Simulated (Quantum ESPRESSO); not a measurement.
# Migration path: V_Be in Be₂C

A Be vacancy in Be₂C (Fm3̄m), in a supercell of 48 atoms. A path for a Be atom between two relaxed sites was found by the nudged elastic band method with three images, the highest of which climbs to the saddle (PBE, Quantum ESPRESSO). Points are images; the line only guides the eye.

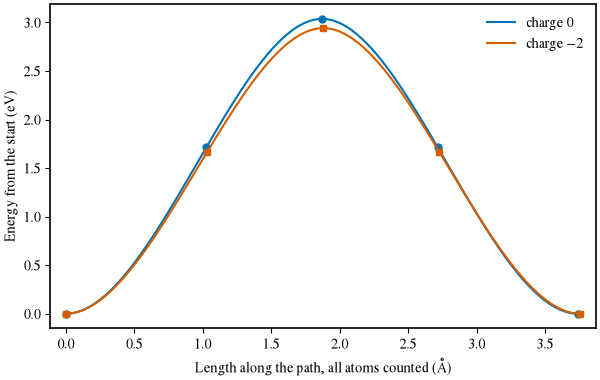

The hop is easiest in charge state −2 and hardest in 0. The barrier in charge state 0 is 3.04 eV, the same both ways to within 0.01 eV. The barrier in charge state −2 is 2.94 eV, the same both ways to within 0.01 eV. With an assumed attempt frequency of 10¹³ per second, that means practically no hops at 600 K in charge state 0. Charged cells stand in a uniform background. The host's structure is taken as given; whether Be₂C has it at room conditions isn't tested.

Values given without a source come from calculations.

Wall times of the underlying runs (Quantum ESPRESSO's neb.x, nudged elastic band, PBE, Be31C16, 47 atoms, cutoff 748.3 eV), all on 8 MPI ranks of Arm Neoverse V1, shared host:

| charge | wall time |
| --- | --- |
| -2 | 9.4 min |
| 0 | 8 min |

[This study's Quantum ESPRESSO runs used version 7.5.]
